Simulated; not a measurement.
# MgCl− (triplet): B2PLYP, PBE-QIDH, RPA-PBE over vertical spin and charge gaps, aug-cc-pVDZ

How well do these functionals follow the top wave-function level for MgCl− (triplet) over vertical spin and charge gaps?

Method: aug-cc-pVDZ, all electrons in the functionals, frozen cores in the correlation of double hybrids and RPA; program: unnamed code, Gaussian basis.

The runs, in order: B2PLYP, PBE-QIDH, RPA-PBE, at charge -1, triplet; charge -1, singlet; charge -1, quintet; charge 0, doublet; charge 0, quartet (not every functional at every point).

34 further runs of the same task are left out: 12 for a known fault of the program, 8 that didn't finish, 14 set aside as unsound or not needed. Runs told in other sessions of the task aren't counted.

## (1) The geometry

The geometry is a PBE0/def2-TZVPD stationary point (not a proven minimum).

2 atoms, charge -1, spin multiplicity 3.

Atoms are counted from 1 here; the program's logs count them from 0.

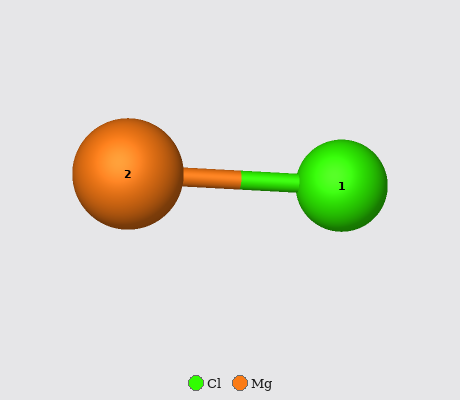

The geometry (chlorine green, magnesium orange); atoms are numbered from 1 in the order of the file.

No dispersion term is added.

The geometry shown and the zero of energy belong to the point charge -1, triplet. The yardstick, UCCSDT(Q), and other wave-function levels (R restricted, U unrestricted, valence and pair active spaces) come from earlier runs.

## (2) B2PLYP, charge -1, triplet

File in.yaml:

```yaml
crystal:
  periodic: [false, false, false]
  atoms:
    - {symbol: Cl, position_ang: [0.000000, 0.000000, 0.000000]}
    - {symbol: Mg, position_ang: [0.000000, 0.000000, 2.296700]}
basis:
  gaussian: {orbitals: aug-cc-pVDZ}
total_charge: -1
magnetization: {spin_polarized: true, initial_magnetization: 2}
hamiltonian: {xc: {name: B2PLYP}}
correlation: {electrons: outside_noble_gas}
```

Command:

```sh
dft run in.yaml --threads 1 --pin off --events-out ev --progress --plain --max-ram 2393MiB
```

What it wrote:

```text
Functional definition: B2PLYP
  name "B2PLYP"
  cite "Grimme, J. Chem. Phys. 124, 034108 (2006) doi:10.1063/1.2148954"
  cite "Becke, Phys. Rev. A 38, 3098 (1988) doi:10.1103/PhysRevA.38.3098"
  cite "Lee, Yang & Parr, Phys. Rev. B 37, 785 (1988) doi:10.1103/PhysRevB.37.785"
  parameter a = 0.53
  parameter c = 0.27
  exchange = (1 - a)*b88_x + a*exact_x
  correlation = (1 - c)*lyp_c + c*(mp2_os + mp2_ss)
529 factors; integrals over basis functions are off by at most 8.9e-4 eV
mean field evaluation 1: about -17955.4366 eV, gradient 2.0e1 eV
mean field evaluation 2: about -17955.7227 eV, gradient 2.0e1 eV
mean field evaluation 4: about -17959.5318 eV, gradient 2.3e0 eV
mean field evaluation 8: about -17959.6503 eV, gradient 3.9e-1 eV
mean field evaluation 16: about -17959.6547 eV, gradient 7.8e-3 eV
mean field evaluation 32: about -17960.0316 eV, gradient 3.1e-1 eV
mean field evaluation 64: about -17959.6547 eV, gradient 8.2e-4 eV
mean field evaluation 96: about -17959.3499 eV, gradient 5.3e-1 eV
mean field evaluation 128: about -17959.7657 eV, gradient 1.9e0 eV
mean field evaluation 160: about -17959.6547 eV, gradient 1.7e-6 eV
mean field evaluation 192: about -17960.0594 eV, gradient 1.4e-1 eV
mean field evaluation 224: about -17959.6547 eV, gradient 9.0e-3 eV
mean field -17960.06173702 eV, -660.0200950685 hartree, gradient 2.4e-6 eV, S^2 2.000684; 14 other end points of the search recorded, 0 dependent functions left out
10 core orbitals not correlated: weight in the atoms' cores, before any rotation towards them, 1.000 or more for the frozen orbitals, at most 0.000 for the correlated occupied ones
reference -17960.06185579 eV, -660.0200994331 hartree; 6, 4 occupied and 38, 40 virtual orbitals, 529 factors
second order -5.56000511 eV of doubles, -0.00000000 eV of singles
Total energy: -17961.56305717 eV, -660.0752675663 hartree
```

Run time: 28 s. Hardware: 1 thread of Arm Neoverse V1, shared host.

From the report: ⟨S²⟩ of the determinant 2.001 (pure triplet: 2.00).

## (3) B2PLYP, charge -1, singlet

in.yaml: that of step 2 with these lines changed.

```diff
@@ -8,3 +8,3 @@
 total_charge: -1
-magnetization: {spin_polarized: true, initial_magnetization: 2}
+magnetization: {spin_polarized: true, initial_magnetization: 0}
 hamiltonian: {xc: {name: B2PLYP}}
```

Same command.

What it wrote:

```text
Functional definition: B2PLYP
  name "B2PLYP"
  cite "Grimme, J. Chem. Phys. 124, 034108 (2006) doi:10.1063/1.2148954"
  cite "Becke, Phys. Rev. A 38, 3098 (1988) doi:10.1103/PhysRevA.38.3098"
  cite "Lee, Yang & Parr, Phys. Rev. B 37, 785 (1988) doi:10.1103/PhysRevB.37.785"
  parameter a = 0.53
  parameter c = 0.27
  exchange = (1 - a)*b88_x + a*exact_x
  correlation = (1 - c)*lyp_c + c*(mp2_os + mp2_ss)
529 factors; integrals over basis functions are off by at most 8.9e-4 eV
mean field evaluation 1: about -17960.3459 eV, gradient 1.2e1 eV
mean field evaluation 2: about -17960.4557 eV, gradient 1.2e1 eV
mean field evaluation 4: about -17961.4079 eV, gradient 4.8e-1 eV
mean field evaluation 8: about -17961.4153 eV, gradient 3.4e-2 eV
mean field evaluation 16: about -17961.4153 eV, gradient 2.2e-5 eV
mean field evaluation 32: about -17961.4123 eV, gradient 5.1e-2 eV
mean field -17961.41533836 eV, -660.0698390003 hartree, gradient 3.1e-6 eV, S^2 0.000000; 2 other end points of the search recorded, 0 dependent functions left out
10 core orbitals not correlated: weight in the atoms' cores, before any rotation towards them, 1.000 or more for the frozen orbitals, at most 0.000 for the correlated occupied ones
reference -17961.41544508 eV, -660.0698429220 hartree; 5, 5 occupied and 39, 39 virtual orbitals, 529 factors
second order -6.24936374 eV of doubles, -0.00000000 eV of singles
Total energy: -17963.10277329 eV, -660.1318510900 hartree
```

It took 4.1 s on 1 thread of Arm Neoverse V1, shared host.

From the report: ⟨S²⟩ of the determinant 0.000 (pure singlet: 0.00).

From charge -1, triplet: -1.540 eV.

## (4) B2PLYP, charge -1, quintet

in.yaml: that of step 3 with these lines changed.

```diff
@@ -8,3 +8,3 @@
 total_charge: -1
-magnetization: {spin_polarized: true, initial_magnetization: 0}
+magnetization: {spin_polarized: true, initial_magnetization: 4}
 hamiltonian: {xc: {name: B2PLYP}}
```

The command is unchanged.

What it wrote:

```text
Functional definition: B2PLYP
  name "B2PLYP"
  cite "Grimme, J. Chem. Phys. 124, 034108 (2006) doi:10.1063/1.2148954"
  cite "Becke, Phys. Rev. A 38, 3098 (1988) doi:10.1103/PhysRevA.38.3098"
  cite "Lee, Yang & Parr, Phys. Rev. B 37, 785 (1988) doi:10.1103/PhysRevB.37.785"
  parameter a = 0.53
  parameter c = 0.27
  exchange = (1 - a)*b88_x + a*exact_x
  correlation = (1 - c)*lyp_c + c*(mp2_os + mp2_ss)
529 factors; integrals over basis functions are off by at most 8.9e-4 eV
mean field evaluation 1: about -17924.1042 eV, gradient 4.1e1 eV
mean field evaluation 2: about -17924.6672 eV, gradient 4.1e1 eV
mean field evaluation 4: about -17951.1671 eV, gradient 1.2e1 eV
mean field evaluation 8: about -17954.0446 eV, gradient 7.2e-1 eV
mean field evaluation 16: about -17954.0931 eV, gradient 2.4e-2 eV
mean field evaluation 32: about -17937.6209 eV, gradient 1.8e1 eV
mean field evaluation 64: about -17953.9176 eV, gradient 2.2e-6 eV
mean field evaluation 96: about -17954.0924 eV, gradient 1.3e-1 eV
mean field evaluation 128: about -17946.6372 eV, gradient 4.2e0 eV
mean field evaluation 160: about -17954.0508 eV, gradient 7.1e-1 eV
mean field -17954.09339065 eV, -659.8007623847 hartree, gradient 8.1e-6 eV, S^2 6.004068; 13 other end points of the search recorded, 0 dependent functions left out
10 core orbitals not correlated: weight in the atoms' cores, before any rotation towards them, 1.000 or more for the frozen orbitals, at most 0.000 for the correlated occupied ones
reference -17954.09349928 eV, -659.8007663769 hartree; 7, 3 occupied and 37, 41 virtual orbitals, 529 factors
second order -4.53747431 eV of doubles, -0.00000000 eV of singles
Total energy: -17955.31861734 eV, -659.8457886353 hartree
```

Wall time 25 s (1 thread of Arm Neoverse V1, shared host).

From the report: ⟨S²⟩ of the determinant 6.004 (pure quintet: 6.00).

From charge -1, triplet: +6.244 eV.

## (5) B2PLYP, charge 0, doublet

in.yaml: that of step 4 with these lines changed.

```diff
@@ -7,4 +7,3 @@
   gaussian: {orbitals: aug-cc-pVDZ}
-total_charge: -1
-magnetization: {spin_polarized: true, initial_magnetization: 4}
+magnetization: {spin_polarized: true, initial_magnetization: 1}
 hamiltonian: {xc: {name: B2PLYP}}
```

Same command.

What it wrote:

```text
Functional definition: B2PLYP
  name "B2PLYP"
  cite "Grimme, J. Chem. Phys. 124, 034108 (2006) doi:10.1063/1.2148954"
  cite "Becke, Phys. Rev. A 38, 3098 (1988) doi:10.1103/PhysRevA.38.3098"
  cite "Lee, Yang & Parr, Phys. Rev. B 37, 785 (1988) doi:10.1103/PhysRevB.37.785"
  parameter a = 0.53
  parameter c = 0.27
  exchange = (1 - a)*b88_x + a*exact_x
  correlation = (1 - c)*lyp_c + c*(mp2_os + mp2_ss)
529 factors; integrals over basis functions are off by at most 8.9e-4 eV
mean field evaluation 1: about -17958.8617 eV, gradient 1.2e1 eV
mean field evaluation 2: about -17958.9069 eV, gradient 1.2e1 eV
mean field evaluation 4: about -17960.1170 eV, gradient 7.2e-1 eV
mean field evaluation 8: about -17960.1484 eV, gradient 1.0e-1 eV
mean field evaluation 16: about -17960.1493 eV, gradient 4.2e-5 eV
mean field -17960.14927514 eV, -660.0233120350 hartree, gradient 8.9e-6 eV, S^2 0.750942; 0 other end points of the search recorded, 0 dependent functions left out
10 core orbitals not correlated: weight in the atoms' cores, before any rotation towards them, 1.000 or more for the frozen orbitals, at most 0.000 for the correlated occupied ones
reference -17960.14939152 eV, -660.0233163118 hartree; 5, 4 occupied and 39, 40 virtual orbitals, 529 factors
second order -5.42566632 eV of doubles, -0.00000000 eV of singles
Total energy: -17961.61432142 eV, -660.0771514929 hartree
```

Run time: 2.6 s. Hardware: 1 thread of Arm Neoverse V1, shared host.

From the report: ⟨S²⟩ of the determinant 0.751 (pure doublet: 0.75).

From charge -1, triplet: -0.051 eV.

## (6) B2PLYP, charge 0, quartet

in.yaml: that of step 5 with these lines changed.

```diff
@@ -7,3 +7,3 @@
   gaussian: {orbitals: aug-cc-pVDZ}
-magnetization: {spin_polarized: true, initial_magnetization: 1}
+magnetization: {spin_polarized: true, initial_magnetization: 3}
 hamiltonian: {xc: {name: B2PLYP}}
```

The command is unchanged.

What it wrote:

```text
Functional definition: B2PLYP
  name "B2PLYP"
  cite "Grimme, J. Chem. Phys. 124, 034108 (2006) doi:10.1063/1.2148954"
  cite "Becke, Phys. Rev. A 38, 3098 (1988) doi:10.1103/PhysRevA.38.3098"
  cite "Lee, Yang & Parr, Phys. Rev. B 37, 785 (1988) doi:10.1103/PhysRevB.37.785"
  parameter a = 0.53
  parameter c = 0.27
  exchange = (1 - a)*b88_x + a*exact_x
  correlation = (1 - c)*lyp_c + c*(mp2_os + mp2_ss)
529 factors; integrals over basis functions are off by at most 8.9e-4 eV
mean field evaluation 1: about -17952.9555 eV, gradient 6.5e0 eV
mean field evaluation 2: about -17953.1672 eV, gradient 6.6e0 eV
mean field evaluation 4: about -17954.1458 eV, gradient 9.1e-1 eV
mean field evaluation 8: about -17954.2059 eV, gradient 2.5e-1 eV
mean field evaluation 16: about -17954.2082 eV, gradient 1.5e-4 eV
mean field evaluation 32: about -17954.2049 eV, gradient 1.9e-1 eV
mean field -17954.20824447 eV, -659.8049831849 hartree, gradient 9.5e-7 eV, S^2 3.754134; 6 other end points of the search recorded, 0 dependent functions left out
10 core orbitals not correlated: weight in the atoms' cores, before any rotation towards them, 1.000 or more for the frozen orbitals, at most 0.000 for the correlated occupied ones
reference -17954.20839946 eV, -659.8049888804 hartree; 6, 3 occupied and 38, 41 virtual orbitals, 529 factors
second order -4.24952816 eV of doubles, -0.00000000 eV of singles
Total energy: -17955.35577206 eV, -659.8471540459 hartree
```

It took 9.5 s on 1 thread of Arm Neoverse V1, shared host.

From the report: ⟨S²⟩ of the determinant 3.754 (pure quartet: 3.75).

From charge -1, triplet: +6.207 eV.

## (7) PBE-QIDH, charge -1, triplet

File in.yaml:

```yaml
crystal:
  periodic: [false, false, false]
  atoms:
    - {symbol: Cl, position_ang: [0.000000, 0.000000, 0.000000]}
    - {symbol: Mg, position_ang: [0.000000, 0.000000, 2.296700]}
basis:
  gaussian: {orbitals: aug-cc-pVDZ}
total_charge: -1
magnetization: {spin_polarized: true, initial_magnetization: 2}
hamiltonian: {xc: {name: PBE-QIDH}}
correlation: {electrons: outside_noble_gas}
```

Launched as before.

What it wrote:

```text
Functional definition: PBE-QIDH
  name "PBE-QIDH"
  cite "Brémond, Sancho-García, Pérez-Jiménez & Adamo, J. Chem. Phys. 141, 031101 (2014) doi:10.1063/1.4890314"
  cite "Perdew, Burke & Ernzerhof, Phys. Rev. Lett. 77, 3865 (1996) doi:10.1103/PhysRevLett.77.3865"
  parameter a = 3^(-1/3)
  parameter c = 1/3
  exchange = (1 - a)*pbe_x + a*exact_x
  correlation = (1 - c)*pbe_c + c*(mp2_os + mp2_ss)
529 factors; integrals over basis functions are off by at most 8.9e-4 eV
mean field evaluation 1: about -17951.0668 eV, gradient 1.7e1 eV
mean field evaluation 2: about -17951.0532 eV, gradient 1.7e1 eV
mean field evaluation 4: about -17954.1912 eV, gradient 2.2e0 eV
mean field evaluation 8: about -17954.3295 eV, gradient 1.4e-1 eV
mean field evaluation 16: about -17954.3318 eV, gradient 9.8e-4 eV
mean field evaluation 32: about -17954.3739 eV, gradient 3.4e-1 eV
mean field evaluation 64: about -17954.3318 eV, gradient 5.9e-2 eV
mean field evaluation 96: about -17954.3318 eV, gradient 2.6e-6 eV
mean field evaluation 128: about -17954.8371 eV, gradient 2.0e-1 eV
mean field -17954.78766467 eV, -659.8262764846 hartree, gradient 3.7e-6 eV, S^2 2.000609; 12 other end points of the search recorded, 0 dependent functions left out
10 core orbitals not correlated: weight in the atoms' cores, before any rotation towards them, 1.000 or more for the frozen orbitals, at most 0.000 for the correlated occupied ones
reference -17954.78767864 eV, -659.8262769976 hartree; 6, 4 occupied and 38, 40 virtual orbitals, 529 factors
second order -5.12497354 eV of doubles, -0.00000000 eV of singles
Total energy: -17956.49600315 eV, -659.8890567656 hartree
```

Wall time 13 s (1 thread of Arm Neoverse V1, shared host).

From the report: ⟨S²⟩ of the determinant 2.001 (pure triplet: 2.00).

(Part 1 of 2 ends here.)
